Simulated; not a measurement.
# Ag(CO)(SeMe) (C₂H₃AgOSe): one molecule under many settings

Aim: run Ag(CO)(SeMe) (C₂H₃AgOSe) under a spread of inputs, and see what each costs and gives.

Program: an electronic-structure code, Gaussian basis. Level of theory: the settings change from run to run. These are calculated values, not measurements.

1 further run of the same task is left out (set aside as unsound or not needed). Runs told in other sessions of the task aren't counted.

## (1) The relaxed structure

An earlier PBE-D4/def2-SVP relaxation fixed the geometry. Ag takes a core potential in def2 sets; no spin-orbit term is included.

8 atoms, charge 0, spin multiplicity 1.

Atoms are counted from 1 here; the program's logs count them from 0.

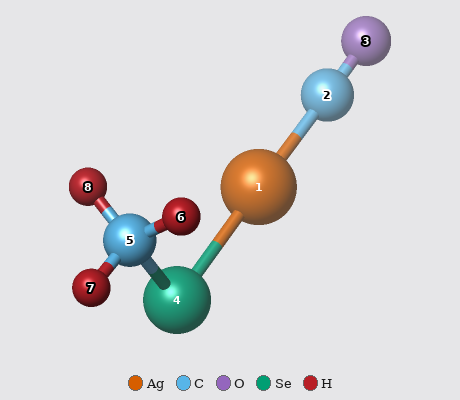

The geometry (silver orange, carbon blue, oxygen purple, selenium teal, hydrogen red); atoms are numbered from 1 in the order of the file.

## (2) r2SCANh/def2-mTZVPP

This run has atoms shaken by 0.03 Å, D3(BJ) with three-body dispersion, the search for lower states set to full.

Input file in.yaml:

```yaml
crystal:
  periodic: [false, false, false]
  atoms:
    - {symbol: Ag, position_ang: [0.597902, -0.218911, 1.393823]}
    - {symbol: C, position_ang: [0.342772, -1.655592, 2.870635]}
    - {symbol: O, position_ang: [0.172739, -2.398675, 3.711996]}
    - {symbol: Se, position_ang: [0.991405, 1.425859, -0.312741]}
    - {symbol: C, position_ang: [-0.365415, 0.806243, -1.671561]}
    - {symbol: H, position_ang: [-0.090309, -0.244695, -2.002412]}
    - {symbol: H, position_ang: [-0.262947, 1.438314, -2.568780]}
    - {symbol: H, position_ang: [-1.421176, 0.826960, -1.307972]}
basis:
  gaussian: {orbitals: def2-mTZVPP}
hamiltonian: {xc: {name: r2SCANh}, dispersion: d3bjatm}
scf: {lower_state_search: full}
output: {forces: true}
```

The run is started by

```bash
$ dft run in.yaml --threads 4 --pin off --events-out ev --progress --plain --max-ram 3916MiB
```

The program printed:

```text
Functional definition: r2SCANh
  name "r2SCANh"
  cite "Bursch, Neugebauer, Ehlert & Grimme, J. Chem. Phys. 156, 134105 (2022) doi:10.1063/5.0086040"
  cite "Furness, Kaplan, Ning, Perdew & Sun, J. Phys. Chem. Lett. 11, 8208 (2020) doi:10.1021/acs.jpclett.0c02405"
  cite "Furness, Kaplan, Ning, Perdew & Sun, J. Phys. Chem. Lett. 11, 9248 (2020) doi:10.1021/acs.jpclett.0c03077"
  parent r2scan
  parameter a = 0.1
  parameter k0 = 0.174
  parameter k1 = 0.065
  parameter a1 = 4.9479
  exchange = (1 - a)*r2scan_x(k0 = k0, k1 = k1, a1 = a1) + a*exact_x
  correlation = r2scan_c
1424 factors; integrals over basis functions are off by at most 1.1e-3 eV
mean field evaluation 1: about -73513.7507 eV, gradient 5.3e1 eV
mean field evaluation 2: about -73513.8426 eV, gradient 5.3e1 eV
mean field evaluation 4: about -73518.8612 eV, gradient 1.8e1 eV
mean field evaluation 8: about -73519.5484 eV, gradient 1.4e0 eV
mean field evaluation 16: about -73519.5535 eV, gradient 6.3e-4 eV
mean field evaluation 32: about -73510.5131 eV, gradient 6.3e1 eV
mean field evaluation 64: about -73519.5535 eV, gradient 1.5e-2 eV
mean field -73519.55349292 eV, -2701.7937575215 hartree, gradient 2.2e-5 eV, S^2 0.000000; 4 other end points of the search recorded, 0 dependent functions left out
the calculation of the forces begins
reference -73519.55350620 eV, -2701.7937580095 hartree; 38, 38 occupied and 108, 108 virtual orbitals, 1424 factors
Total energy: -73519.61254515 eV, -2701.7959276509 hartree
Atom 0 at     0.597902    -0.218911     1.393823 Å, force     0.011601    -0.384105     0.273639 eV/Å
Atom 1 at     0.342772    -1.655592     2.870635 Å, force    -0.165699    -0.233430     0.490807 eV/Å
Atom 2 at     0.172739    -2.398675     3.711996 Å, force     0.176679     0.585622    -0.757586 eV/Å
Atom 3 at     0.991405     1.425859    -0.312741 Å, force    -0.570148    -0.080686    -0.414508 eV/Å
Atom 4 at    -0.365415     0.806243    -1.671561 Å, force     0.045064    -1.170640    -0.486002 eV/Å
Atom 5 at    -0.090309    -0.244695    -2.002412 Å, force    -0.441161     1.253019     0.526318 eV/Å
Atom 6 at    -0.262947     1.438314    -2.568780 Å, force    -0.050259    -0.046784     0.529892 eV/Å
Atom 7 at    -1.421176     0.826960    -1.307972 Å, force     0.993922     0.077004    -0.162560 eV/Å
Dipole moment:    -0.293820    -0.698787     0.460301 e Å
```

Wall time 11 s (4 threads of Arm Neoverse V1, shared host).

Largest force 1.429 eV/Å, dipole 4.26 D.

## (3) B2GP-PLYP/def2-mTZVPP

Set apart from the defaults: charge +1, multiplicity 2, atoms shaken by 0.03 Å, a point charge of 0.50 e beside it.

Input file in.yaml:

```yaml
crystal:
  periodic: [false, false, false]
  atoms:
    - {symbol: Ag, position_ang: [0.594514, -0.299644, 1.336558]}
    - {symbol: C, position_ang: [0.369977, -1.569564, 2.865049]}
    - {symbol: O, position_ang: [0.147112, -2.337852, 3.632768]}
    - {symbol: Se, position_ang: [0.987053, 1.379091, -0.347619]}
    - {symbol: C, position_ang: [-0.349356, 0.778996, -1.726818]}
    - {symbol: H, position_ang: [-0.072990, -0.250283, -2.050467]}
    - {symbol: H, position_ang: [-0.190798, 1.449530, -2.574677]}
    - {symbol: H, position_ang: [-1.371284, 0.843054, -1.309323]}
basis:
  gaussian: {orbitals: def2-mTZVPP, point_charges: [{charge: 0.50, position_ang: [5.939, -0.935, 0.902]}]}
total_charge: 1
magnetization: {spin_polarized: true, initial_magnetization: 1}
hamiltonian: {xc: {name: B2GP-PLYP}}
scf: {omitted_lower_state_checks: [starts]}
output: {forces: true}
```

Same command.

The program printed:

```text
Functional definition: B2GP-PLYP
  name "B2GP-PLYP"
  cite "Karton, Tarnopolsky, Lamère, Schatz & Martin, J. Phys. Chem. A 112, 12868 (2008) doi:10.1021/jp801805p"
  cite "Becke, Phys. Rev. A 38, 3098 (1988) doi:10.1103/PhysRevA.38.3098"
  cite "Lee, Yang & Parr, Phys. Rev. B 37, 785 (1988) doi:10.1103/PhysRevB.37.785"
  parameter a = 0.65
  parameter c = 0.36
  exchange = (1 - a)*b88_x + a*exact_x
  correlation = (1 - c)*lyp_c + c*(mp2_os + mp2_ss)
these checks for a lower state are left out or cut short: starts
1428 factors; integrals over basis functions are off by at most 9.9e-4 eV
mean field evaluation 1: about -73468.3957 eV, gradient 4.6e1 eV
mean field evaluation 2: about -73468.5183 eV, gradient 4.6e1 eV
mean field evaluation 4: about -73475.6849 eV, gradient 4.1e0 eV
mean field evaluation 8: about -73475.7822 eV, gradient 5.5e-1 eV
mean field evaluation 16: about -73475.7843 eV, gradient 5.3e-3 eV
mean field evaluation 32: about -73475.7843 eV, gradient 1.0e-5 eV
mean field -73475.78429808 eV, -2700.1852692792 hartree, gradient 2.1e-6 eV, S^2 0.756467; 0 other end points of the search recorded, 0 dependent functions left out
12 core orbitals not correlated: weight in the atoms' cores, before any rotation towards them, 1.000 or more for the frozen orbitals, at most 0.000 for the correlated occupied ones
reference -73475.78442439 eV, -2700.1852739207 hartree; 26, 25 occupied and 108, 109 virtual orbitals, 1428 factors
second order -28.17943441 eV of doubles, -0.00000000 eV of singles
the calculation of the forces begins
Total energy: -73485.92902077 eV, -2700.5580809617 hartree
Atom 0 at     0.594514    -0.299644     1.336558 Å, force     0.044849     0.319270    -0.154526 eV/Å
Atom 1 at     0.369977    -1.569564     2.865049 Å, force     0.000787     0.186553    -0.325758 eV/Å
Atom 2 at     0.147112    -2.337852     3.632768 Å, force    -0.280352    -1.216862     1.387296 eV/Å
Atom 3 at     0.987053     1.379091    -0.347619 Å, force    -0.441104     0.380911    -1.177042 eV/Å
Atom 4 at    -0.349356     0.778996    -1.726818 Å, force     0.464227    -0.198329    -0.270159 eV/Å
Atom 5 at    -0.072990    -0.250283    -2.050467 Å, force    -0.361287     0.719264     0.496871 eV/Å
Atom 6 at    -0.190798     1.449530    -2.574677 Å, force    -0.303824    -0.079836     0.294490 eV/Å
Atom 7 at    -1.371284     0.843054    -1.309323 Å, force     0.695544    -0.086496    -0.250483 eV/Å
Dipole moment:    -0.361257    -0.208014    -0.146087 e Å
Checks for a lower state left out: starts
```

Wall time 20 s (4 threads of Arm Neoverse V1, shared host); peak memory 0.95 GiB.

Largest force 1.867 eV/Å, ⟨S²⟩ 0.756.

## (4) PBE0/def2-SVPD

Options: coordinates scaled by 1.05, density fitting with def2-universal-jkfit, D4 dispersion, the search for lower states set to full.

Input file in.yaml:

```yaml
crystal:
  periodic: [false, false, false]
  atoms:
    - {symbol: Ag, position_ang: [0.642135, -0.272929, 1.468911]}
    - {symbol: C, position_ang: [0.367824, -1.685513, 3.003932]}
    - {symbol: O, position_ang: [0.187090, -2.510733, 3.862970]}
    - {symbol: Se, position_ang: [1.013729, 1.452154, -0.352426]}
    - {symbol: C, position_ang: [-0.365744, 0.826829, -1.784172]}
    - {symbol: H, position_ang: [-0.133148, -0.250839, -2.145842]}
    - {symbol: H, position_ang: [-0.262873, 1.557864, -2.681179]}
    - {symbol: H, position_ang: [-1.449015, 0.883155, -1.372184]}
basis:
  gaussian: {orbitals: def2-SVPD, fitting: {mean_field: def2-universal-jkfit}}
hamiltonian: {xc: {name: PBE0}, dispersion: d4}
scf: {lower_state_search: full}
output: {forces: true}
```

Launched as before.

The program printed:

```text
Functional definition: PBE0
  name "PBE0"
  cite "Adamo & Barone, J. Chem. Phys. 110, 6158 (1999) doi:10.1063/1.478522"
  cite "Perdew, Burke & Ernzerhof, Phys. Rev. Lett. 77, 3865 (1996) doi:10.1103/PhysRevLett.77.3865"
  parent pbe
  parameter a = 0.25
  parameter kappa = 0.804
  parameter beta = 0.06672455060314922
  exchange = (1 - a)*pbe_x(kappa = kappa, mu = beta*pi^2/3) + a*exact_x
  correlation = pbe_c(beta = beta)
802 factors; integrals over basis functions are off by at most 3.0e-1 eV
mean field evaluation 1: about -73489.6973 eV, gradient 4.9e1 eV
mean field evaluation 2: about -73489.6995 eV, gradient 4.9e1 eV
mean field evaluation 4: about -73494.3512 eV, gradient 1.7e1 eV
mean field evaluation 8: about -73494.9891 eV, gradient 1.3e-1 eV
mean field evaluation 16: about -73494.9893 eV, gradient 7.2e-5 eV
mean field evaluation 32: about -73492.0837 eV, gradient 1.0e1 eV
mean field evaluation 64: about -73494.9893 eV, gradient 1.1e-2 eV
mean field -73494.98925658 eV, -2700.8910384862 hartree, gradient 7.2e-5 eV, S^2 0.000000; 4 other end points of the search recorded, 0 dependent functions left out
the calculation of the forces begins
reference -73494.98930667 eV, -2700.8910403273 hartree; 38, 38 occupied and 124, 124 virtual orbitals, 802 factors
Total energy: -73495.14682268 eV, -2700.8968289339 hartree
Atom 0 at     0.642135    -0.272929     1.468911 Å, force     0.039386     0.288469    -0.344510 eV/Å
Atom 1 at     0.367824    -1.685513     3.003932 Å, force    -1.084931    -4.892592     5.068828 eV/Å
Atom 2 at     0.187090    -2.510733     3.862970 Å, force     1.157982     5.273214    -5.483435 eV/Å
Atom 3 at     1.013729     1.452154    -0.352426 Å, force    -1.163937    -1.107851    -0.386118 eV/Å
Atom 4 at    -0.365744     0.826829    -1.784172 Å, force    -0.278193    -0.079772    -0.355512 eV/Å
Atom 5 at    -0.133148    -0.250839    -2.145842 Å, force    -0.318206     1.725102     0.625653 eV/Å
Atom 6 at    -0.262873     1.557864    -2.681179 Å, force    -0.115283    -1.137523     1.472418 eV/Å
Atom 7 at    -1.449015     0.883155    -1.372184 Å, force     1.763183    -0.069047    -0.597325 eV/Å
Dipole moment:    -0.263713    -0.689490     0.534114 e Å
```

Run time: 7 s. Hardware: 4 threads of Arm Neoverse V1, shared host.

Largest force 7.695 eV/Å, dipole 4.38 D.

## (5) All runs side by side

```csv
level,charge,multiplicity,geometry,functions,energy (eV),time
r2SCANh/def2-mTZVPP,0,1,shaken,146,-73519.613,11 s
B2GP-PLYP/def2-mTZVPP,1,2,"shaken, point charge",146,-73485.929,20 s
PBE0/def2-SVPD,0,1,scaled,162,-73495.147,7 s
```

## (6) Results

| quantity | value |
| --- | --- |
| runs | 3 |
| quickest | PBE0/def2-SVPD, 7 s |
| slowest | B2GP-PLYP/def2-mTZVPP, 20 s |

The runs differ in state or geometry as well as level, so their energies can't be set against each other. B2GP-PLYP/def2-mTZVPP took 3 times as long as PBE0/def2-SVPD. The jobs differ in tasks and options as well as level.
